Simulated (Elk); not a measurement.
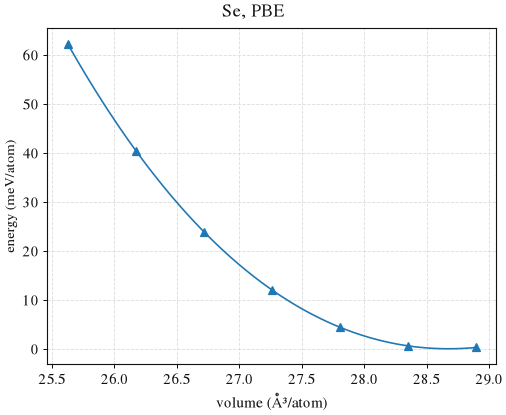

Plotted: energy against volume for Se, space group P3_121 (No. 152).

Starting cell:
```
CELL_PARAMETERS angstrom
4.36620 0.00000 0.00000
-2.18310 3.78124 0.00000
0.00000 0.00000 4.95360
ATOMIC_POSITIONS crystal
Se 0.77460 0.77460 0.00000
Se 0.00000 0.22540 0.66667
Se 0.22540 0.00000 0.33333
```

Method: all-electron LAPW DFT, no spin polarisation; energies at scaled volumes of the given cell, shape and fractions fixed, counted from the fit's minimum, third-order Birch-Murnaghan fit (Elk 11.2.3 (patched build)). Level: PBE.

```
         setting        value
          k mesh        7×7×6
     occupations  Fermi–Dirac
  smearing width      0.05 eV
      potentials       APW+lo
program settings     rgkmax 8
```

What equilibrium volume and bulk modulus follow from the curve?

Answer. A third-order Birch–Murnaghan fit gives V0 = 28.68 Å³/atom, B0 = 50.5 GPa and B′ = 4.2.

Keep in mind: basis light for moduli; shape and atomic fractions are frozen while scaling, which makes layered, chain and framework solids too stiff.

The computed values:

```csv
volume (Å³/atom),energy (meV/atom)
25.63,62.25
26.17,40.38
26.72,23.91
27.26,12.06
27.81,4.43
28.35,0.49
28.90,0.31
```

Timing: the PBE single point behind this (3 atoms in its input) took 18 min of wall time on 4 threads of Arm Neoverse N1. Launch command: `OMP_NUM_THREADS=4 elk`. The host was shared, so the time is rough.
